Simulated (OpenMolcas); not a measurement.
# Pa⁴⁺: multiconfigurational calculation

System: Pa⁴⁺, among 6 point charges of −2 e at 2.84 Å, octahedron (Oh), whose field is part of the energies.
Method: state-averaged SS-CASPT2, IPEA shift 0.25, imaginary shift 0.1 hartree, closed shells 6s 6p correlated, active space 1 electron in the shell 5f, basis ANO-RCC-VDZP, DKH2 scalar Hamiltonian, spin-orbit coupling by RASSI with atomic mean-field integrals (OpenMolcas).

**Summary**

```
                                 quantity                                                                 value
                                  outcome                                                             converged
      energy of the lowest spin-free term                                                  −27184.52817 hartree
    energy of the lowest spin-orbit level                                                  −27184.54322 hartree
                CASPT2 correlation energy                                                       −0.1523 hartree
largest spread among components of a term                                                            150.2 cm⁻¹
                  lowest reference weight                                                                 0.955
                                 hardware  1 thread of Arm Neoverse V1, 24 GiB of memory available, shared host
                                wall time                                                                 1.8 s
```

**Notes**

The components of ²T1, which symmetry makes degenerate, are split by 150 cm⁻¹ in CASPT2. This is an artefact; the levels of such states rest on averages and are uncertain by about as much. To bear in mind: point charges have no covalency.

**The input**
```
&GATEWAY
Coord
1

Pa 0.0 0.0 0.0
Basis=ANO-RCC-VDZP
Group=XYZ
NoMove
AngMom=0.0 0.0 0.0
AMFI
XField
3 Angstrom 0
2.840000 0.000000 0.000000 -2.000000
0.000000 2.840000 0.000000 -2.000000
0.000000 0.000000 2.840000 -2.000000
&SEWARD
&RASSCF
FileOrb=start.orb
Symmetry=2
Spin=2
nActEl=1 0 0
Inactive=21 22
Ras2=0 7
CIRoot=7 7 1
SDav=7
CIMx=300
Iter=120 100
PrWF=0.3
OrbListing=Nothing
MaxOrb=0
>>> COPY $Project.JobIph JOB001
&RASSI
NrOfJobIphs=1 7
1 2 3 4 5 6 7
IphNames
JOB001
EJob
SpinOrbit
DIPRint=1.0
SOCoupling=1000.0
Subsets=2
Property=9
'ANGMOM' 1 'ANGMOM' 2 'ANGMOM' 3 'MLTPL  1' 1 'MLTPL  1' 2 'MLTPL  1' 3
'AMFI' 1 'AMFI' 2 'AMFI' 3
SOProperty=3
'ANGMOM' 1 'ANGMOM' 2 'ANGMOM' 3
>>> COPY JOB001 $Project.JobIph
&CASPT2
Multistate=7 1 2 3 4 5 6 7
NoMult
Frozen=20 19
IPEA=0.25
Imaginary=0.1
MaxIter=60
WThr=0.0 0.3 0.05
PrWF=0.5
NoMix
```

The file start.orb holds starting orbitals from an earlier step. A driver script formed the levels outside the program, from RASSI's spin-orbit matrix and the CASPT2 energies (for multi-state variants, the effective Hamiltonian), averaged over the components of each term or state. The log and the time are those of the CASPT2 step.

Launched with:
```bash
OMP_NUM_THREADS=1 MOLCAS_MEM=2252 MOLCAS_PROJECT=a pymolcas a.inp > a.log  # once for each step of the input, in one work folder
```

**The program's output (extracts)**
```
--- CASPT2 ---
Orbital specifications:
      -----------------------

      Symmetry species                           1   2
                                                ag  au
      Frozen orbitals                           20  19
      Inactive orbitals                          1   3
      Active orbitals                            0   7
      Secondary orbitals                        21  13
      Deleted orbitals                           0   0
      Number of basis functions                 42  42
Type of calculation                        SS-CASPT2
      Fock operator                              state-specific
      IPEA shift                                 0.25
      Real shift                                 0.00
      Imaginary shift                            0.10
      The input orbitals will be transformed to quasi-canonical
Reference energy:      -27184.3758516379
      E2 (Non-variational):      -0.1521669749
      Shift correction:          -0.0001533063
      E2 (Variational):          -0.1523202812
      Total energy:          -27184.5281719191
      Residual norm:              0.0000000795
      Reference weight:           0.95551
      Contributions to the CASPT2 correlation energy
      Active & Virtual Only:          0.0000000000
      One Inactive Excited:          -0.0322534816
      Two Inactive Excited:          -0.1199134932
Reference energy:      -27184.3720814092
      E2 (Non-variational):      -0.1532467768
      Shift correction:          -0.0001620543
      E2 (Variational):          -0.1534088311
      Total energy:          -27184.5254902403
      Residual norm:              0.0000001090
      Reference weight:           0.95452
      Contributions to the CASPT2 correlation energy
      Active & Virtual Only:         -0.0000000000
      One Inactive Excited:          -0.0333255398
      Two Inactive Excited:          -0.1199212370
::    CASPT2 Root  1     Total energy: -27184.52817192
::    CASPT2 Root  2     Total energy: -27184.52549024
::    CASPT2 Root  3     Total energy: -27184.52550731
::    CASPT2 Root  4     Total energy: -27184.52548842
::    CASPT2 Root  5     Total energy: -27184.52132556
::    CASPT2 Root  6     Total energy: -27184.52118666
::    CASPT2 Root  7     Total energy: -27184.52064099
```

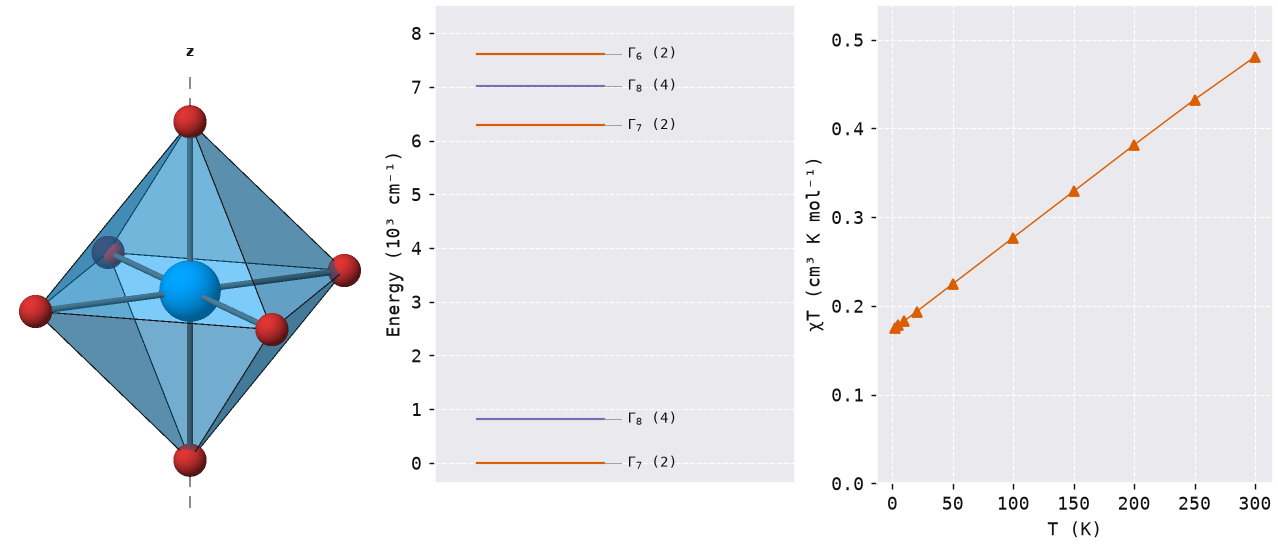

Fig. 1: Pa⁴⁺ (5f) among 6 point charges of −2 e at 2.84 Å, arranged as: octahedron (Oh), with its levels and susceptibility. Labels give the representation in O, Td, D4 or D3 as the site allows (double group for half-integer spin) where it could be assigned and, in brackets, the degeneracy; spin-free states, where drawn, share the zero of the spin-orbit levels. Powder susceptibility by Van Vleck's formula. The ground level is Γ₇, a Kramers doublet, 100 % from states of spin multiplicity 2, effective J = 2.50, with |mJ| = 3/2 the largest share (83 %). Its principal g values are 1.36, 1.36 and 1.36, isotropic. The next level lies at 819 cm⁻¹ (Γ₈). The lowest J multiplet spreads over 819 cm⁻¹. χT is 0.175 cm³ K mol⁻¹ at 2 K and 0.481 at 300 K, an effective moment of 1.96 μB.
